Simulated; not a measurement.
**Ga2AsP: a test of stability by relaxation and further scans**

The task, for Ga2AsP: break the symmetry and see whether a relaxation comes back and disturb the structure and relax it again.

Program: an electronic-structure code. Level of theory: DFT r2SCAN, scalar-relativistic, plane waves, PAW. These are calculated values, not measurements.

1 further run of the same task is left out (set aside as unsound or not needed).

### 1 The structure to begin with

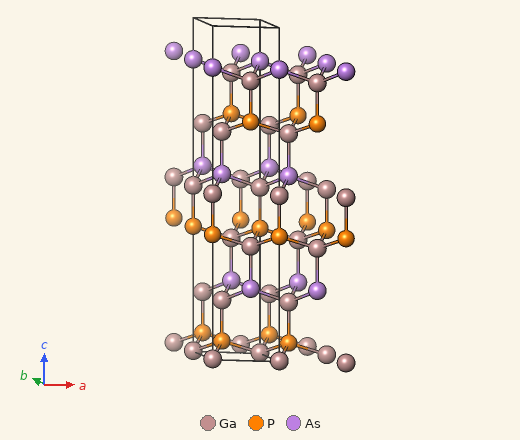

The starting structure, seen slightly off an axis (gallium pink, phosphorus orange, arsenic purple). 2×2×1 cells are drawn. The cell drawn here is the conventional one.

Structure file:

```cif
data_structure
_symmetry_space_group_name_H-M 'P 1'
_symmetry_Int_Tables_number 1
_cell_length_a 6.8096
_cell_length_b 6.8096
_cell_length_c 6.8096
_cell_angle_alpha 33.541
_cell_angle_beta 33.541
_cell_angle_gamma 33.541
_cell_volume 85.86
loop_
_atom_site_label
_atom_site_type_symbol
_atom_site_fract_x
_atom_site_fract_y
_atom_site_fract_z
_atom_site_occupancy
Ga1 Ga 0.99761 0.99761 0.99761 1
Ga2 Ga 0.50248 0.50248 0.50248 1
P1 P 0.62505 0.62505 0.62505 1
As1 As 0.12486 0.12486 0.12486 1
```

It goes back to an entry of the Materials Project, which need not be the stable form.

This cell was relaxed beforehand with the same method: volume 21.47 Å³/atom, gap on the mesh 1.46 eV.

### 2 Zero of the scan

Input file input.yaml:

```yaml
crystal:
  lattice:
    - [1.9648289015, 1.1343944952, 6.4205015776]
    - [-1.9648289015, 1.1343944952, 6.4205015776]
    - [0.0, -2.2687889904, 6.4205015776]
  atoms:
    - { symbol: Ga, position: [0.9976126638, 0.9976126638, 0.9976126638] }
    - { symbol: Ga, position: [0.5024770881, 0.5024770881, 0.5024770881] }
    - { symbol: P, position: [0.625050415, 0.625050415, 0.625050415] }
    - { symbol: As, position: [0.124859823, 0.124859823, 0.124859823] }
basis:
  ecutwfc: 500
kpoints:
  mp_grid: { grid: [6, 6, 6] }
hamiltonian:
  xc: r2scan
scf:
  occupations: { method: gaussian, width: 0.05 }
output:
  forces: true
  stress: true
  eigenvalues: true
  write_density: true
  write_potential: true
  elf: true
  volumetric_format: npy
```

Launch:

```
> dft run input.yaml --threads 1 --pin off --max-ram 2560MiB --backend cpu --events-out ev --progress --plain --runs-dir out
```

Output:

```text
Warning: RAYON_NUM_THREADS=1 ignored (pool sized by the plan → 1); use --threads N
basis.fft_grid_basis auto: the FFT boxes are laid along the combinations [[1, -1, 0], [0, 1, 0], [0, -1, 1]] of the cell's own vectors, 3.930, 6.810 and 3.930 Å long. The dense box has 30×50×30 points. Along the cell's own vectors, as sized, it would have 50×50×50, 2.78 times as many. Of the 6 symmetry operations that the crystal satisfies within crystal.symmetry.tolerance (time reversal apart; of a slab, those that keep its plane) the dense box along the cell's own vectors carries 6, and the one as laid loses 4 of those. basis.fft_grid_basis: typed keeps the cell's own vectors: state it where this run's energies or levels are differenced outside the engine with another run's, or held beside a run that keeps those vectors. Those combinations have planes normal to reciprocal vector 3, as the cell's own vectors have. Each planar average written beside output.write_density, output.write_potential has a row for each plane of the box: 30. The volumetric files lie along those combinations, not along the cell's own vectors: a cube or XSF file states them, and fields.json those of NumPy files.
Engine: dft, x86_64-unknown-linux-gnu
Pseudopotentials: kind: paw
Pseudopotential: Ga, paw, valence charge 13, recommended cutoff 500 eV (meta_gga), Ga.paw
Pseudopotential: P, paw, valence charge 5, recommended cutoff 500 eV (meta_gga), P.paw
Pseudopotential: As, paw, valence charge 15, recommended cutoff 500 eV (meta_gga), As.paw
Functional definition: r2SCAN
  parameter k0 = 0.174
  parameter k1 = 0.065
  parameter a1 = 4.9479
  exchange = r2scan_x(k0 = k0, k1 = k1, a1 = a1)
  correlation = r2scan_c
Crystal: 4 atoms, lattice volume = 85.864 Å³
Basis set: ecut = 500 eV, 2135 PW (Γ), FFT grids on a1−a2, a2, −a2+a3, exchange–correlation on 120×200×120 points (64 copies of the dense FFT grid, shifted against one another)
Bands: 28, of which v1, the nominal top of the filled ones, is band 23 counted from 1 (22 counted from 0)
Symmetry: 6 space group operations
Space group: R3m (ITA 160), of the structure as read, at distance tolerance 4.4e-5 Å
k-points: 32 of 216 (time reversal used)
Non-local potential: Ga, projectors of the file, l = 0: 2, l = 1: 2, l = 2: 3, l = 3: 1
Non-local potential: P, projectors of the file, l = 0: 2, l = 1: 2, l = 2: 2
Non-local potential: As, projectors of the file, l = 0: 2, l = 1: 2, l = 2: 3, l = 3: 1
PAW form: soft (Blöchl's): semilocal exchange-correlation on the pseudo side does not see the compensation charge
PAW frozen core: Ga, regenerated for the run's functional (the file was generated under x = pbe(κ = 0.804, μ = 0.2195149727645171), c = pbe(β = 0.06672455060314922))
PAW frozen core: P, regenerated for the run's functional (the file was generated under x = pbe(κ = 0.804, μ = 0.2195149727645171), c = pbe(β = 0.06672455060314922))
PAW frozen core: As, regenerated for the run's functional (the file was generated under x = pbe(κ = 0.804, μ = 0.2195149727645171), c = pbe(β = 0.06672455060314922))
PAW one-centre angular grid: Ga, 590 points (default); XC on 160 Gauss nodes
PAW one-centre angular grid: P, 302 points (default); XC on 160 Gauss nodes
PAW one-centre angular grid: As, 590 points (default); XC on 160 Gauss nodes
Initial density: superposition of atomic densities (neutral atoms: chi_scale 0, normalization atom), corrected by the library's trained network
Initial wavefunctions: pseudopotential atomic-orbital guess
Functional: x = r2scan, c = r2scan; τ floored in thin density (d = 2e-4 eV/Å³)
SCF iter   1: F=—  HF=-13206.170107 eV  |F-HF|=—  |Δ(HF+E_count)|=         —  Δρ=8.51e-3  dr2=3.61e-2  dr2_τ=1.14e-2  ethr=1.77e-3  ⟨swp⟩=6.3  Hψ=4051  notcnv=0
preconditioner: auto → Resta (q_TF=auto, 2.459 Å⁻¹)  ε∞=3.5  [insulator: Δε(μ)=1.465 eV  Ē_g=15.077 eV  σ=0.050 eV  W_gap=1.00  n_scr=22 (ndim 8)  ℏωp=24.0 eV  f_vac=0.043  D(μ)=0.00/eV (n_scr^D=0)  ε∞_Penn≈3.5]
SCF iter   2: F=—  HF=-13206.187039 eV  |F-HF|=—  |Δ(HF+E_count)|=   1.69e-2  Δρ=2.07e-3  dr2=2.75e-3  dr2_τ=1.53e-4  ethr=7.84e-5  ⟨swp⟩=2.7  Hψ=2056  notcnv=0  defer=32
SCF iter   3: F=—  HF=-13206.186279 eV  |F-HF|=—  |Δ(HF+E_count)|=   7.60e-4  Δρ=1.87e-3  dr2=1.41e-3  dr2_τ=1.79e-5  ethr=5.98e-6  ⟨swp⟩=2.0  Hψ=1440  notcnv=0  defer=32
SCF iter   4: F=—  HF=-13206.186459 eV  |F-HF|=—  |Δ(HF+E_count)|=   1.80e-4  Δρ=3.75e-4  dr2=1.06e-4  dr2_τ=1.68e-6  ethr=3.07e-6  ⟨swp⟩=2.1  Hψ=1604  notcnv=0  defer=32
SCF iter   5: F=—  HF=-13206.186458 eV  |F-HF|=—  |Δ(HF+E_count)|=   1.11e-6  Δρ=9.33e-5  dr2=8.34e-6  dr2_τ=2.33e-7  ethr=2.30e-7  ⟨swp⟩=2.0  Hψ=1600  notcnv=0  defer=32
SCF iter   6: F=—  HF=-13206.186459 eV  |F-HF|=—  |Δ(HF+E_count)|=   9.89e-7  Δρ=3.95e-5  dr2=1.86e-6  dr2_τ=4.39e-8  ethr=1.81e-8  ⟨swp⟩=2.0  Hψ=1603  notcnv=0  defer=32
SCF iter   7: F=-13206.186460 eV  HF=-13206.186460 eV  |F-HF|=1.00e-8  |Δ(HF+E_count)|=   1.06e-6  Δρ=6.73e-6  dr2=5.95e-8  dr2_τ=1.25e-9  ethr=2.17e-10  ⟨swp⟩=14.2  Hψ=7497  notcnv=0
SCF 1 converged in 7 iterations: F = -13206.186460 eV  dr2 = 5.95e-8
SCF converged after 7 iterations
Free energy (F): -13206.186460 eV
Harris-Foulkes:  -13206.186460 eV  (|F-HF|=1.00e-8)
Internal energy: -13206.186460 eV  (E = F + TS)
E sigma→0 (E₀):  -13206.186460 eV
Fermi energy:    8.237157 eV
--- Per-component energies (eV) ---
  E_band       = -401.822086
  E_kinetic    = 403.851113
  E_local      = -6394.274234  (includes V_loc(G=0)·N_el)
  E_nonlocal   = 217.542045
  E_hartree    = 3132.504611
  E_xc         = -257.485544
  E_vxc        = -268.585201  (∫ρ·V_xc dr)
  E_paw        = -6431.959983  (= ΣΔE_a)
  E_vpaw       = -638.890842  (= ΣTr[D̂ρ^β])
  E_aug_tail   = -0.000093  (compensation charges beyond the density's cutoff)
  E_vtau       = 13.515176  (kinetic-family band-sum trace: ∫τ·v_τ [+ j·A + Jᵃ·Aᵃ] dr)
  E_ewald      = -3873.509985
  E_core_change = -2.854390  (= ΣΔE_core)
  E_smearing   = -0.000000  (= −TS)
  E_closure    = -0.000000  (closes the sum)
  Σ components = -13206.186460   (vs F -13206.186460, Δ=0.00e0)
--- Forces (eV/Å), atoms counted from 1 ---
  atom   1  Ga     0.00000000     0.00000000     0.00030264
  atom   2  Ga    -0.00000000     0.00000000    -0.00448397
  atom   3  P      0.00000000    -0.00000000     0.00214350
  atom   4  As    -0.00000000     0.00000000     0.00203997
  max |Σ_I F_I| component: 2.13e-6 eV/Å
--- Stress (GPa, compression-positive) ---
        0.044896       0.000000       0.000000
        0.000000       0.044896       0.000000
        0.000000       0.000000      -0.080171
  P = ⅓ Tr σ = 0.0032 GPa (0.032 kbar)
--- Band table (eV; the first three rows and the last of 32) ---
  k-point 0: bands = ["-28.1546", "-28.1502", "-28.1502", "-28.1375", "-28.1375", "-7.8335", "-7.7635", "-7.7635", "-7.6822", "-7.6822", "-7.6588", "-7.6045", "-7.6045", "-7.5211", "-7.5211", "-5.6838", "-3.6732", "0.5943", "6.1617", "6.1617", "7.3950", "7.5055", "7.5055", "8.9677", "9.1858", "11.4733", "11.4733", "11.5650"]
  k-point 1: bands = ["-28.1543", "-28.1503", "-28.1500", "-28.1375", "-28.1372", "-7.8352", "-7.7746", "-7.7550", "-7.6862", "-7.6797", "-7.6596", "-7.6101", "-7.5969", "-7.5260", "-7.5208", "-5.3563", "-3.4615", "0.7816", "4.5085", "5.3049", "5.8094", "6.8410", "6.8490", "10.1631", "10.4900", "11.2827", "12.2909", "12.4452"]
  k-point 2: bands = ["-28.1538", "-28.1505", "-28.1496", "-28.1376", "-28.1365", "-7.8480", "-7.7890", "-7.7399", "-7.6932", "-7.6728", "-7.6718", "-7.6035", "-7.5835", "-7.5348", "-7.5178", "-4.4643", "-3.0435", "0.8548", "2.7221", "3.3202", "5.2780", "5.5456", "5.9187", "9.9795", "10.5147", "11.8209", "13.5010", "13.7840"]
  k-point 31: bands = ["-28.1546", "-28.1502", "-28.1502", "-28.1375", "-28.1375", "-7.8250", "-7.7620", "-7.7620", "-7.6798", "-7.6798", "-7.6758", "-7.6080", "-7.6080", "-7.5218", "-7.5218", "-5.0337", "-4.7794", "3.1956", "3.4795", "6.4150", "6.4150", "7.0350", "7.0350", "9.3479", "9.8473", "12.1707", "12.1707", "12.6792"]
```

Wall time 37 s (1 thread of Intel Xeon at 2.50GHz (Skylake/Cascade Lake), shared host); peak memory 0.55 GiB.

Axes a, b and c in the maps are those of this run's conventional cell (a, b, c = 3.930, 3.930, 19.262 Å).

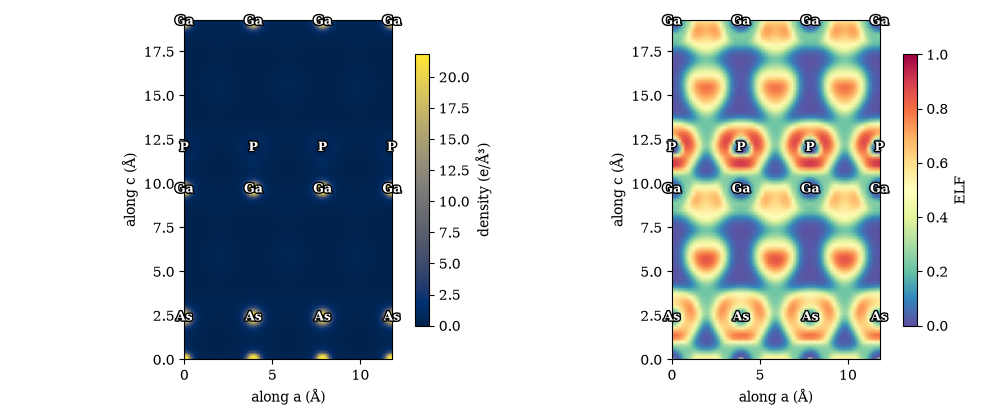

Density (left) and ELF (right) in a lattice plane of the grid's cell (edges 3.93 and 19.26 Å, at 0.000 of the third edge), which holds Ga and P and As. Only atoms in the plane are labelled; the density scale stops at 21.82 e/Å³. Both are smooth fields of the valence electrons: close to the nuclei they are not physical.

The highest ELF values outside the cores: 0.92 on the P–Ga line, 0.8 Å from P; 0.80 on the As–Ga line, 1.1 Å from As.

Reference values: F = -13206.1865 eV; pressure 0.00 GPa; largest force 0.004 eV/Å; gap on the mesh 1.46 eV.

### 3 Breaking the symmetry

All atoms moved at random, sigma 0.25 Å a component, cell strained at random, sigma 0.01. Displacements in the unstrained cell, with the mean shift removed:

```csv
atom,ux (Å),uy (Å),uz (Å)
Ga1,-0.093,-0.342,-0.092
Ga2,0.205,0.114,-0.095
P3,0.101,-0.134,-0.043
As4,-0.212,0.362,0.230
```

Strain (xx, yy, zz, yz, xz, xy; engineering shear): (0.0060, 0.0093, 0.0033, -0.0184, 0.0074, -0.0155).

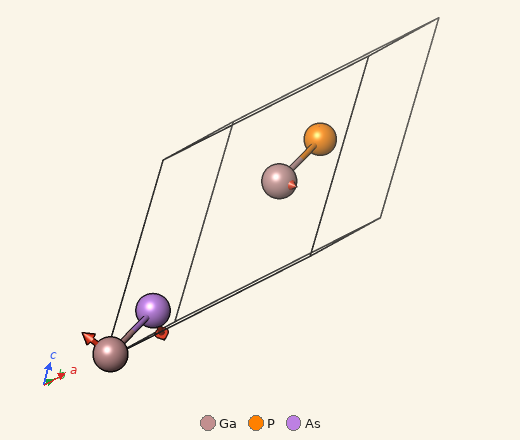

The displacements as arrows, enlarged. Each atom of the cell is drawn once.

### 4 Single point of the disturbed structure

Input file input.yaml:

```yaml
crystal:
  lattice:
    - [1.9917003503, 1.0705197079, 6.4384090655]
    - [-1.9616629817, 1.1009784422, 6.4238353582]
    - [0.041396722, -2.3491484889, 6.4625100348]
  atoms:
    - { symbol: Ga, position: [0.9188609936, 0.9663271647, 1.0933072102] }
    - { symbol: Ga, position: [0.5663950582, 0.4621466898, 0.4640614451] }
    - { symbol: P, position: [0.6287664748, 0.5775489608, 0.6621827346] }
    - { symbol: As, position: [0.1359774634, 0.2439771747, 0.0304486001] }
basis:
  ecutwfc: 500
kpoints:
  mp_grid: { grid: [6, 6, 6] }
hamiltonian:
  xc: r2scan
scf:
  occupations: { method: gaussian, width: 0.05 }
output:
  forces: true
  stress: true
  eigenvalues: true
```

Launch:

```
> dft run input.yaml --threads 1 --pin off --max-ram 2560MiB --backend cpu --events-out ev --progress --plain --runs-dir out
```

Output (excerpt; [...] marks lines left out):

```text
Warning: RAYON_NUM_THREADS=1 ignored (pool sized by the plan → 1); use --threads N
[...]
Pseudopotentials: kind: paw
Pseudopotential: Ga, paw, valence charge 13, recommended cutoff 500 eV (meta_gga), Ga.paw
Pseudopotential: P, paw, valence charge 5, recommended cutoff 500 eV (meta_gga), P.paw
Pseudopotential: As, paw, valence charge 15, recommended cutoff 500 eV (meta_gga), As.paw
Functional definition: r2SCAN
[...]
Crystal: 4 atoms, lattice volume = 87.459 Å³
Basis set: ecut = 500 eV, 2211 PW (Γ), FFT grids on a1−a3, −a1+a2, a2, exchange–correlation on 120×120×200 points (64 copies of the dense FFT grid, shifted against one another)
Bands: 28, of which v1, the nominal top of the filled ones, is band 23 counted from 1 (22 counted from 0)
Symmetry: 1 space group operations
Space group: P1 (ITA 1), of the structure as read, at distance tolerance 4.4e-5 Å
k-points: 112 of 216 (time reversal used)
[...]
SCF iter   1: F=—  HF=-13204.043827 eV  |F-HF|=—  |Δ(HF+E_count)|=         —  Δρ=8.05e-3  dr2=3.05e-2  dr2_τ=1.41e-2  ethr=1.77e-3  ⟨swp⟩=6.2  Hψ=15172  notcnv=0
[...]
SCF iter   7: F=-13204.062488 eV  HF=-13204.062488 eV  |F-HF|=4.05e-9  |Δ(HF+E_count)|=   1.09e-6  Δρ=9.41e-6  dr2=8.63e-8  dr2_τ=1.76e-9  ethr=2.17e-10  ⟨swp⟩=4.9  Hψ=16186  notcnv=0
[...]
SCF converged after 7 iterations
Free energy (F): -13204.062488 eV
[...]
E sigma→0 (E₀):  -13204.062488 eV
Fermi energy:    7.984659 eV
[...]
--- Forces (eV/Å), atoms counted from 1 ---
  atom   1  Ga     0.75909111     2.51110842     1.28548845
  atom   2  Ga    -2.73702727     1.80253170     2.31641249
  atom   3  P     -0.89905214    -1.77823658    -0.22191981
  atom   4  As     2.87696497    -2.53541598    -3.37998152
[...]
--- Stress (GPa, compression-positive) ---
        2.545950       7.294762      -1.367879
        7.294762      15.844270       2.813271
       -1.367878       2.813271      -1.233855
  P = ⅓ Tr σ = 5.7188 GPa (57.188 kbar)
--- Band table (eV; the first three rows and the last of 112) ---
[... band rows left out ...]
[...]
```

It took 91 s on 1 thread of Intel Xeon at 2.50GHz (Skylake/Cascade Lake), shared host; peak memory 0.68 GiB.

### 5 Breaking the symmetry

All atoms moved at random, sigma 0.25 Å a component. Displacements in the unstrained cell, with the mean shift removed:

```csv
atom,ux (Å),uy (Å),uz (Å)
Ga1,0.146,0.115,0.057
Ga2,-0.004,0.049,-0.154
P3,0.148,0.015,0.178
As4,-0.290,-0.179,-0.080
```

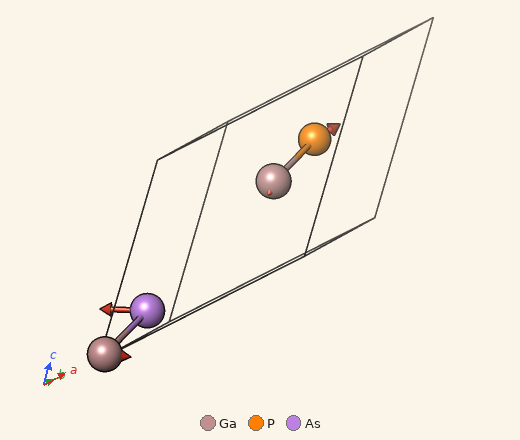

The displacements as arrows, enlarged. Each atom of the cell is drawn once.

### 6 Single point of the disturbed structure

Input file input.yaml:

```yaml
crystal:
  lattice:
    - [1.9648289015, 1.1343944952, 6.4205015776]
    - [-1.9648289015, 1.1343944952, 6.4205015776]
    - [0.0, -2.2687889904, 6.4205015776]
  atoms:
    - { symbol: Ga, position: [1.0545233157, 0.9803905417, 0.9667323118] }
    - { symbol: Ga, position: [0.5007732306, 0.5026582303, 0.4799434573] }
    - { symbol: P, position: [0.6740488906, 0.5988283422, 0.6299414382] }
    - { symbol: As, position: [0.020654553, 0.1681228757, 0.1733827827] }
basis:
  ecutwfc: 500
kpoints:
  mp_grid: { grid: [6, 6, 6] }
hamiltonian:
  xc: r2scan
scf:
  occupations: { method: gaussian, width: 0.05 }
output:
  forces: true
  stress: true
  eigenvalues: true
```

Launch:

```
> dft run input.yaml --threads 1 --pin off --max-ram 2560MiB --backend cpu --events-out ev --progress --plain --runs-dir out
```

Output (excerpt; [...] marks lines left out):

```text
Warning: RAYON_NUM_THREADS=1 ignored (pool sized by the plan → 1); use --threads N
[...]
Pseudopotentials: kind: paw
Pseudopotential: Ga, paw, valence charge 13, recommended cutoff 500 eV (meta_gga), Ga.paw
Pseudopotential: P, paw, valence charge 5, recommended cutoff 500 eV (meta_gga), P.paw
Pseudopotential: As, paw, valence charge 15, recommended cutoff 500 eV (meta_gga), As.paw
Functional definition: r2SCAN
[...]
Crystal: 4 atoms, lattice volume = 85.864 Å³
Basis set: ecut = 500 eV, 2135 PW (Γ), FFT grids on a1−a3, a2−a3, a3, exchange–correlation on 120×120×200 points (64 copies of the dense FFT grid, shifted against one another)
Bands: 28, of which v1, the nominal top of the filled ones, is band 23 counted from 1 (22 counted from 0)
Symmetry: 1 space group operations
Space group: P1 (ITA 1), of the structure as read, at distance tolerance 4.4e-5 Å
k-points: 112 of 216 (time reversal used)
[...]
SCF iter   1: F=—  HF=-13204.673517 eV  |F-HF|=—  |Δ(HF+E_count)|=         —  Δρ=8.02e-3  dr2=2.83e-2  dr2_τ=1.37e-2  ethr=1.77e-3  ⟨swp⟩=6.3  Hψ=13700  notcnv=0
[...]
SCF iter   8: F=-13204.694771 eV  HF=-13204.694771 eV  |F-HF|=1.81e-8  |Δ(HF+E_count)|=   4.95e-8  Δρ=3.58e-6  dr2=9.53e-9  dr2_τ=1.58e-10  ethr=2.17e-10  ⟨swp⟩=6.2  Hψ=12899  notcnv=0
[...]
SCF converged after 8 iterations
Free energy (F): -13204.694771 eV
[...]
E sigma→0 (E₀):  -13204.694771 eV
Fermi energy:    8.244847 eV
[...]
--- Forces (eV/Å), atoms counted from 1 ---
  atom   1  Ga    -0.07886422    -0.95943573    -0.45846862
  atom   2  Ga    -5.09431005    -3.11483637     2.98850031
  atom   3  P     -0.30153288     0.86043046    -1.93302888
  atom   4  As     5.47469392     3.21383859    -0.59700611
[...]
--- Stress (GPa, compression-positive) ---
       11.387078       5.962771      -6.801184
        5.962771       1.044017      -4.425222
       -6.801184      -4.425222       2.265361
  P = ⅓ Tr σ = 4.8988 GPa (48.988 kbar)
--- Band table (eV; the first three rows and the last of 112) ---
[... band rows left out ...]
[...]
```

Wall time 92 s (1 thread of Intel Xeon at 2.50GHz (Skylake/Cascade Lake), shared host); peak memory 0.68 GiB.

(Continued in part 2 of 2.)
